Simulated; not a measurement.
**Sn: stress in a strained cell**

Aim: deform Sn (equal xx and yy strain of -3 %) and compute stress, forces and field gradients with LAPW, PAW and all-electron datasets made for the crystal.

Program: an electronic-structure code. Level of theory: DFT PBE, scalar-relativistic. These are calculated values, not measurements.

## 1. The starting structure

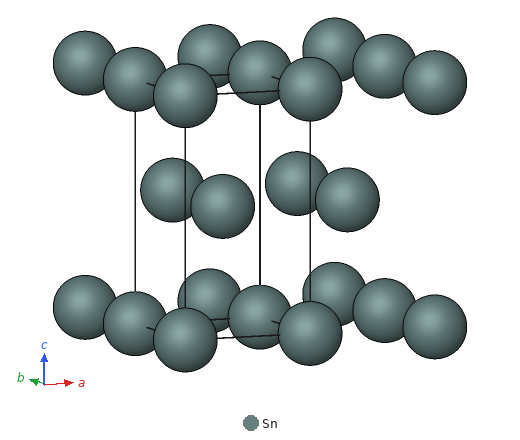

Start, viewed slightly off an axis; tin teal. 2×2×1 cells are drawn. Atoms on the faces are drawn again on the opposite ones. The cell drawn here is the conventional one.

Structure file:

```xyz
1
Lattice="-1.5908 1.5908 2.9156 1.5908 -1.5908 2.9156 1.5908 1.5908 -2.9156" Properties=species:S:1:pos:R:3 pbc="T T T"
Sn    0.0000    0.0000    0.0000
```

## 2. The deformed structure

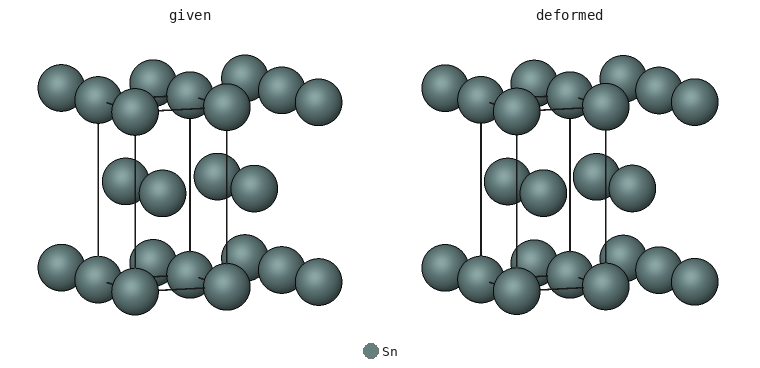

Given and deformed, at one scale.

Space group I4/mmm before, I4/mmm after.

## 3. LAPW, all electrons

input.yaml

```yaml
crystal:
  lattice:
    - [-1.5430275, 1.5430275, 2.91565]
    - [1.5430275, -1.5430275, 2.91565]
    - [1.5430275, 1.5430275, -2.91565]
  atoms:
    - { symbol: Sn, position: [0.0, 0.0, 0.0] }
kpoints:
  mp_grid: { grid: [18, 18, 18] }
  band_path:
    path:
      - [0.0, 0.0, 0.0]
      - [0.0, 0.0, 0.5]
      - [0.25, 0.25, 0.25]
      - [0.0, 0.5, 0.0]
      - [0.0, 0.0, 0.0]
      - [0.5, 0.5, -0.5]
      - [0.3200191062, 0.6799808938, -0.3200191062]
      - [-0.3200191062, 0.3200191062, 0.3200191062]
      - [0.0, 0.0, 0.0]
    npoints: 5
scf:
  occupations: { method: fermi_dirac, width: 0.03 }
hamiltonian:
  xc: pbe
  pseudopotentials: { kind: all_electron, lapw: { basis_error: 0.001 } }
output:
  forces: true
  stress: true
  eigenvalues: true
```

Started as:

```console
$ dft run input.yaml --threads 1 --pin off --max-ram 3072MiB --backend cpu --events-out ev --progress --plain --runs-dir out
```

The program printed, cut to the lines that bear on the results:

```text
LAPW: plane waves up to 7.260 Å⁻¹, error target 1.0e-3 eV per atom; small_component_spin mean_spin; Sn in spheres of 1.543 Å, 22 of its electrons in bands, Dirac shells []
[...]
Pseudopotentials: kind: all_electron
Pseudopotential: Sn, LAPW, valence charge 22, Koelling and Harmon's equation, gaussian nucleus
Functional definition: PBE
[...]
Crystal: 1 atoms, lattice volume = 27.768 Å³
Basis set: ecut = 200.8050155994868 eV, 187 PW (Γ), FFT grids on a1+a3, a2+a3, a3, exchange–correlation at level 2
Bands: 15, of which v1, the nominal top of the filled ones, is band 11 counted from 1 (10 counted from 0)
Symmetry: 16 space group operations
Space group: I4/mmm (ITA 139), of the structure as read, at distance tolerance 3.0e-5 Å
k-points: 480 of 5832
[...]
SCF iter   1: F=—  HF=-168089.333830 eV  |F-HF|=—  |Δ(HF+E_count)|=         —  Δρ=8.27e-3  dr2=1.72e-2  ethr=7.78e-5  ⟨swp⟩=3.1  Hψ=50605  notcnv=0
[...]
SCF iter   7: F=-168089.319911 eV  HF=-168089.319911 eV  |F-HF|=7.22e-9  |Δ(HF+E_count)|=   3.04e-7  Δρ=1.29e-5  dr2=6.95e-8  ethr=4.19e-9  ⟨swp⟩=2.6  Hψ=21090  notcnv=0
[...]
NSCF: frozen V_eff on 41 k-points
SCF converged after 7 iterations
Free energy (F): -168089.319911 eV
[...]
E sigma→0 (E₀):  -168089.319003 eV
Entropy (-TS):   -0.001816 eV (-1.816 meV/atom)
Fermi energy:    13.459567 eV
[...]
--- Forces (eV/Å), atoms counted from 1 ---
  atom   1  Sn    -0.00000000     0.00000000     0.00000000
[...]
--- Stress (GPa, compression-positive) ---
        2.928060       0.000000      -0.000000
        0.000000       2.928060      -0.000000
       -0.000000      -0.000000      -1.854331
  P = ⅓ Tr σ = 1.3339 GPa (13.339 kbar)
--- Band table (eV; the first three rows and the last of 480) ---
  k-point 0: bands = ["-116.0634", "-71.8683", "-71.8334", "-71.8334", "-8.2937", "-8.1756", "-8.0525", "-8.0525", "-7.9541", "2.4224", "19.1449", "21.2497", "21.2497", "23.6751", "24.8747"]
[...]
```

Run time: 39 s. Hardware: 1 thread of Arm Neoverse V1, shared host; peak memory 0.53 GiB.

Read from it: pressure 1.33 GPa; no gap.

## 4. Frozen-core PAW

input.yaml

```yaml
crystal:
  lattice:
    - [-1.5430275, 1.5430275, 2.91565]
    - [1.5430275, -1.5430275, 2.91565]
    - [1.5430275, 1.5430275, -2.91565]
  atoms:
    - { symbol: Sn, position: [0.0, 0.0, 0.0] }
kpoints:
  mp_grid: { grid: [18, 18, 18] }
scf:
  occupations: { method: fermi_dirac, width: 0.03 }
hamiltonian:
  xc: pbe
  pseudopotentials: { kind: paw }
output:
  forces: true
  stress: true
  eigenvalues: true
  efg: { contact_densities: true }
  write_density: true
  write_potential: true
  elf: true
  volumetric_format: npy
```

Started as:

```console
$ dft run input.yaml --threads 1 --pin off --max-ram 3072MiB --backend cpu --events-out ev --progress --plain --runs-dir out
```

The program printed, cut to the lines that bear on the results:

```text
Sn: output.efg is read without spin–orbit coupling, which moves field gradients at and beside such atoms by some per cent and up to a factor of two; PAW files take it under magnetization.noncollinear and magnetization.spin_orbit
[...]
Pseudopotentials: kind: paw
Pseudopotential: Sn, paw, valence charge 14, recommended cutoff 420 eV (normal)
Functional definition: PBE
[...]
Crystal: 1 atoms, lattice volume = 27.768 Å³
Basis set: ecut = 420 eV, 525 PW (Γ), exchange–correlation on 50×50×50 points (8 copies of the dense FFT grid, shifted against one another)
Bands: 11, of which v1, the nominal top of the filled ones, is band 7 counted from 1 (6 counted from 0)
Symmetry: 16 space group operations
Space group: I4/mmm (ITA 139), of the structure as read, at distance tolerance 3.0e-5 Å
k-points: 480 of 5832
[...]
SCF converged after 6 iterations
Free energy (F): -6024.097164 eV
[...]
E sigma→0 (E₀):  -6024.096256 eV
Entropy (-TS):   -0.001817 eV (-1.817 meV/atom)
Fermi energy:    10.584899 eV
[...]
--- Forces (eV/Å), atoms counted from 1 ---
  atom   1  Sn     0.00000000     0.00000000     0.00000000
[...]
--- Stress (GPa, compression-positive) ---
        2.924161       0.000000       0.000000
        0.000000       2.924161      -0.000000
        0.000000       0.000000      -1.858231
  P = ⅓ Tr σ = 1.3300 GPa (13.300 kbar)
--- PAW observables at the nuclei: V_zz in 10²¹ V/m², potentials from the cell's mean, atoms counted from 1 ---
  atom   1  Sn V_zz =    +9.872508   η = 0.0000   by run symmetry: allowed
            electrostatic potential = -8174.198998 V   contact ρ = 1236431.068546 e/Å³
--- Band table (eV; the first three rows and the last of 480) ---
  k-point 0: bands = ["-11.1640", "-11.0495", "-10.9254", "-10.9254", "-10.8241", "-0.4525", "16.2700", "18.3773", "18.3773", "20.8013", "22.0087"]
[...]
```

It took 14 s on 1 thread of Arm Neoverse V1, shared host; peak memory 0.44 GiB.

Result: pressure 1.33 GPa; no gap; Vzz Sn 9.87 (η = 0.00) (10²¹ V/m²).

The fields are shown in the conventional cell of this run's space group, carried over from its grid by interpolation.

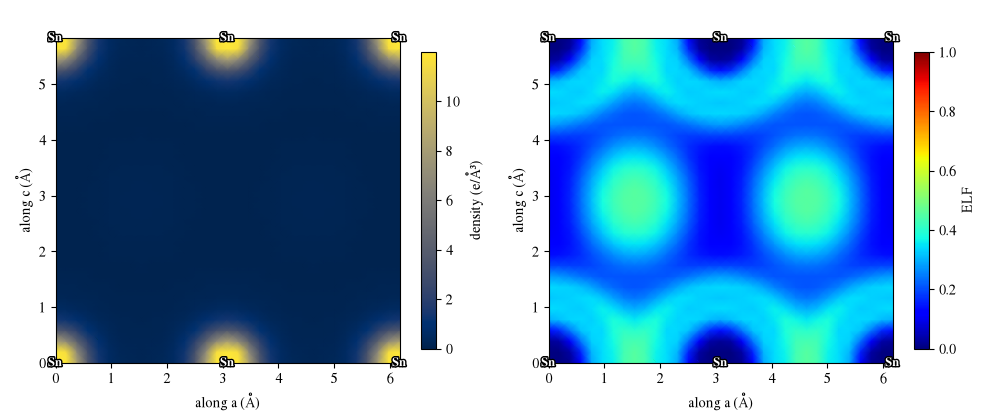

Density (left) and ELF (right) in a lattice plane of the grid's cell (edges 3.09 and 5.83 Å, at 0.000 of the third edge), which holds Sn. Only atoms in the plane are labelled; the density scale stops at 11.99 e/Å³. Both are smooth fields of the valence electrons: close to the nuclei they are not physical.

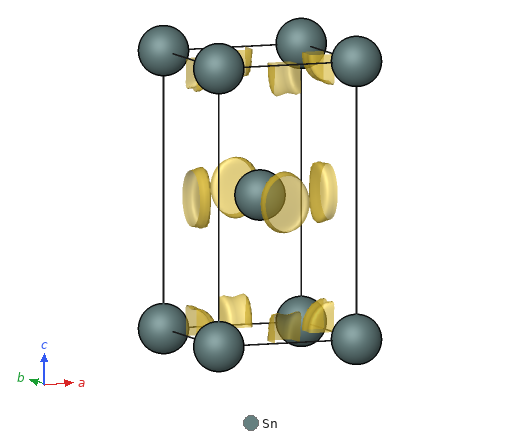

Surface of ELF = 0.40, drawn in one cell.

Maxima of ELF outside the ion cores: 0.46 on the Sn–Sn line, 1.5 Å from Sn.

## 5. All-electron PAW on datasets made for the crystal

Changes to input.yaml since step 4:

```diff
@@ -13,3 +13,3 @@
   xc: pbe
-  pseudopotentials: { kind: paw }
+  pseudopotentials: { kind: all_electron, datasets: crystal }
 output:
@@ -19,5 +19 @@
   efg: { contact_densities: true }
-  write_density: true
-  write_potential: true
-  elf: true
-  volumetric_format: npy
```

Started as:

```console
$ dft run input.yaml --threads 1 --pin off --max-ram 3072MiB --backend cpu --events-out ev --progress --plain --runs-dir out
```

The program printed, cut to the lines that bear on the results:

```text
[...]
Sn: output.efg is read without spin–orbit coupling, which moves field gradients at and beside such atoms by some per cent and up to a factor of two; PAW files take it under magnetization.noncollinear and magnetization.spin_orbit
[...]
Pseudopotentials: kind: all_electron
Pseudopotential: Sn, paw, valence charge 14, recommended cutoff 240 eV (normal), Koelling and Harmon's equation, gaussian nucleus
Functional definition: PBE
[...]
Crystal: 1 atoms, lattice volume = 27.768 Å³
Basis set: ecut = 240 eV, 235 PW (Γ), exchange–correlation on 40×40×40 points (8 copies of the dense FFT grid, shifted against one another)
Bands: 11, of which v1, the nominal top of the filled ones, is band 7 counted from 1 (6 counted from 0)
Symmetry: 16 space group operations
Space group: I4/mmm (ITA 139), of the structure as read, at distance tolerance 3.0e-5 Å
k-points: 480 of 5832
[...]
In the spheres:  the bands' charges fall short by 9.4e-7 e at most (sound up to 1e-3)
Fermi energy:    13.459538 eV
[...]
  The terms above E_closure are by the made datasets' own strengths, without shells solved beside the bands.
--- Forces (eV/Å), atoms counted from 1 ---
  atom   1  Sn    -0.00000000     0.00000000     0.00000000
[...]
--- Stress (GPa, compression-positive) ---
        2.928208       0.000000      -0.000000
        0.000000       2.928208      -0.000000
        0.000000       0.000000      -1.856280
  P = ⅓ Tr σ = 1.3334 GPa (13.334 kbar)
--- PAW observables at the nuclei: V_zz in 10²¹ V/m², potentials from the cell's mean, atoms counted from 1 ---
  atom   1  Sn V_zz =   +10.055221   η = 0.0000   by run symmetry: allowed
            electrostatic potential = -8174.156240 V   contact ρ = 1236343.170232 e/Å³
--- Band table (eV; the first three rows and the last of 480) ---
  k-point 0: bands = ["-8.2944", "-8.1751", "-8.0523", "-8.0523", "-7.9547", "2.4223", "19.1450", "21.2495", "21.2495", "23.6751"]
[...]
```

It took 33 s on 1 thread of Arm Neoverse V1, shared host; peak memory 0.54 GiB.

In short: pressure 1.33 GPa; no gap; Vzz Sn 10.06 (η = 0.00) (10²¹ V/m²).

## 6. Stress and forces compared

Stress (GPa, compression positive):

| method | xx | yy | zz | yz | xz | xy |
| --- | --- | --- | --- | --- | --- | --- |
| LAPW | 2.93 | 2.93 | -1.85 | 0.00 | 0.00 | 0.00 |
| PAW | 2.92 | 2.92 | -1.86 | 0.00 | 0.00 | 0.00 |
| crystal datasets | 2.93 | 2.93 | -1.86 | 0.00 | 0.00 | 0.00 |

| method | pressure (GPa) | Vzz Sn (10²¹ V/m²) | SCF cycles, all passes |
| --- | --- | --- | --- |
| LAPW | 1.33 | – | 7 |
| PAW | 1.33 | 9.87 | 6 |
| crystal datasets | 1.33 | 10.06 | 8 |

## 7. Results

| quantity | value |
| --- | --- |
| pressure | LAPW 1.33, PAW 1.33, crystal datasets 1.33 GPa |
| largest shear or deviatoric stress (LAPW) | 3.19 GPa |

What this shows: The largest part of the stress beyond the pressure is 3.19 GPa in size, in the zz component. No run of the undeformed cell stands beside it, so the pressure holds what the given cell had before the change. PAW: stress within 0.01 GPa of LAPW. Crystal datasets: stress within 0.01 GPa of LAPW.
